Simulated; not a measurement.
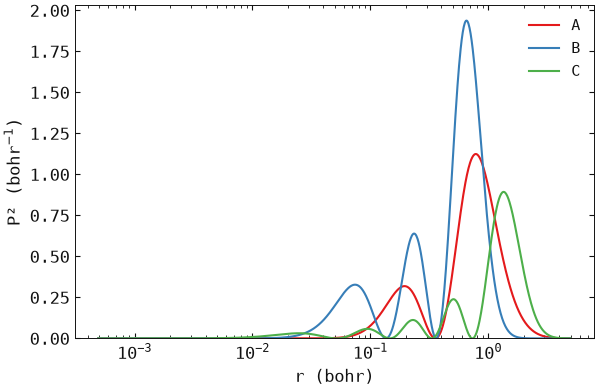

The nobelium ion No²⁺; electrons: [Rn] 5f14. Computed with the in-house radial solver: scalar-relativistic Kohn-Sham, BP86, spin-polarised, spherical densities, finite nucleus.

```
Z 102
configuration [Rn] 5f14
relativity scalar-relativistic
functional b88,p86
spin polarised
nucleus finite rms 5.8989 fm
c 137.035999084
```

The run was one of a batch (task.json lists them), launched with:
```bash
python run_ks.py task.json out
```

The plot shows the radial probability densities P² of 6p, 5d and 5f.

Which curve belongs to which orbital?

Answer. A is 5f; B is 5d; C is 6p. 5d: outer maximum at 0.654 bohr, ⟨r⟩ = 0.716 bohr, 2 nodes, eigenvalue −161.8 eV; 5f: outer maximum at 0.785 bohr, ⟨r⟩ = 1.05 bohr, 1 node, eigenvalue −21.0 eV; 6p: outer maximum at 1.35 bohr, ⟨r⟩ = 1.55 bohr, 4 nodes, eigenvalue −40.9 eV.

The run behind this took 0.34 s on one thread (processor not recorded).
